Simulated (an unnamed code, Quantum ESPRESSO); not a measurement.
## Sc: vibrational entropy S against temperature, fitted and tested on a withheld row

This is not the structure that Sc takes at ambient pressure and room temperature (hexagonal, No. 194); it is a model or a phase of other conditions.

System: Sc, 1 Sc in the cell, space group Fm-3m. Cell as run: a = 3.162, b = 3.162, c = 3.162 Å, angles 60.0, 60.0, 60.0°, 1 atoms.

Method: DFT LDA, scalar-relativistic, plane waves, PseudoDojo norm-conserving pseudopotentials (Quantum ESPRESSO 7.5). Settings shared by all rows: cutoff 78 Ry, 12×12×12 k-mesh, Methfessel-Paxton occupations, smearing width 0.02 Ry, 4×4×4 q-mesh, acoustic sum rule “crystal”, DOS mesh 17×17×17. λ is 0.60 by Gaussian broadening on the dense mesh and 0.59 by the unnamed code's sums without a broadening; neither is converged in the meshes. These are harmonic frequencies at zero temperature: anharmonic shifts and linewidths and thermal expansion are left out. The cutoff lies under the value recommended for these files.

Harmonic thermodynamic functions per atom, summed over the density of states scaled to three modes an atom; melting is ignored.

Results; the value marked ? is withheld:

| temperature (K) | vibrational entropy S (J/mol-atom/K) |
| --- | --- |
| 0 | 0.00 |
| 50 | 2.78 |
| 100 | 11.07 |
| 200 | 24.96 |
| 300 | 34.36 |
| 400 | 41.28 |
| 500 | 46.73 |
| 600 | ? |
| 700 | 55.02 |
| 800 | 58.32 |
| 900 | 61.24 |
| 1000 | 63.86 |

Q: Fit the rows given and predict the vibrational entropy S at temperature = 600 K.

**Law.** At high temperature the harmonic entropy is S = 3R [ln(T/θ₀) + 1] + b/T², with kθ₀ the geometric mean of ħω, so S − 3R ln T is a straight line in 1/T² (3R = 24.943 J/(mol K), T in K). Only rows from 300 K up are used. In symbols, S − 3R ln T = c0 + c1 (10⁴/T²), with vibrational entropy S in J/mol-atom/K.

**Fit.** Least squares on 7 rows: the means are 0.0388556 for 10⁴/T² and -108.292 for S − 3R ln T; the sums about the means are Sxx = 0.00819644 and Sxy = 0.0432136. So c1 = Sxy/Sxx = 5.2722 and c0 = -108.292 − c1 × 0.0388556 = -108.497.

| temperature (K) | 10⁴/T² | S − 3R ln T | computed | fit | computed − fit |
| --- | --- | --- | --- | --- | --- |
| 300 | 0.11111 | -107.9117 | 34.36 | 34.361 | -0.001 |
| 400 | 0.0625 | -108.1675 | 41.28 | 41.280 | 0.000 |
| 500 | 0.04 | -108.2835 | 46.73 | 46.727 | 0.003 |
| 700 | 0.020408 | -108.3862 | 55.02 | 55.017 | 0.003 |
| 800 | 0.015625 | -108.4169 | 58.32 | 58.322 | -0.002 |
| 900 | 0.012346 | -108.4349 | 61.24 | 61.243 | -0.003 |
| 1000 | 0.01 | -108.4429 | 63.86 | 63.859 | 0.001 |

The intercept is 3R (1 − ln θ₀), so θ₀ = exp(1 − c0/3R) = 211 K, or 146 cm⁻¹.

**Prediction.** At temperature = 600 K, 10⁴/T² = 0.027778, the fit gives S − 3R ln T = -108.3505, so the law predicts 51.211 J/mol-atom/K. The computed value is 51.21 J/mol-atom/K, within one unit of its last digit of the prediction. The row lies between fitted rows, so this is an interpolation.

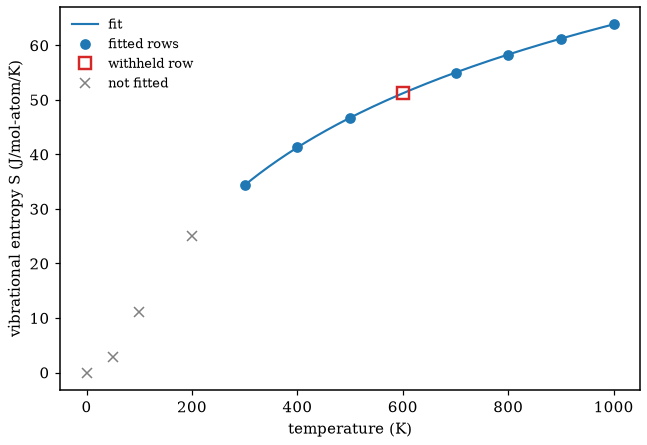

The rows, the fitted law and the withheld row.

Wall times in the study that this comes from, which may hold more runs than are used here (LDA, Sc, 1 atom, k-mesh 12×12×12, cutoff 78 Ry, q-mesh 4×4×4), on shared hosts:

| program | run | hardware | wall time |
| --- | --- | --- | --- |
| Quantum ESPRESSO's ph.x | phonons by linear response | 4 MPI ranks of Arm Neoverse V2 | 30 min |
| Quantum ESPRESSO's matdyn.x | phonon density of states, Eliashberg function | 1 thread of Arm Neoverse V2 | 18 s |

Each time is that of one step. Some steps read the files of earlier runs, which need not all be listed here.

[Hosts, paths, dates, database ids (printed as entryN), source tags and the programs' standing remarks are cut or masked in the printed files.]
